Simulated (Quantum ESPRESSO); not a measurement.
# How the atoms sit in YCo₂

YCo₂, cubic, space group Fd3̄m (No. 227); a = 6.921 Å. The picture shows the structure after relaxing cell and atoms with LDA in Quantum ESPRESSO.

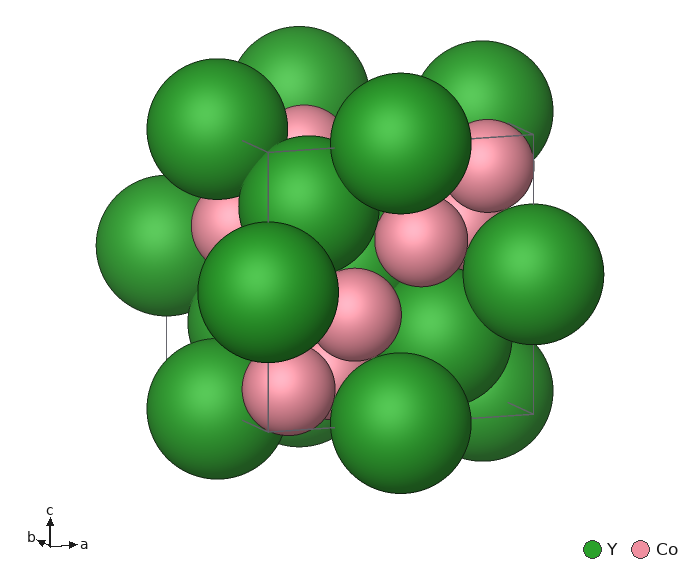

Balls are drawn so that nearest neighbours touch.

Around each Y lie four Y, at the corners of a regular tetrahedron, 3.00 Å away. Around each Co lie six Y and six Co, at the corners of a distorted icosahedron, six at 2.45 Å and six at 2.87 Å.

The conventional cell holds 8 formula units in 331.5 Å³, which makes a density of 8.29 g/cm³.

Run time: 47 min on 4 MPI ranks of Arm Neoverse N1, shared host (Quantum ESPRESSO's pw.x, cell relaxation, LDA, spin-polarised, YCo2, 6 atoms, k-mesh 8×8×8, cutoff 1306.1 eV).

[This study's Quantum ESPRESSO runs used version 7.5.]
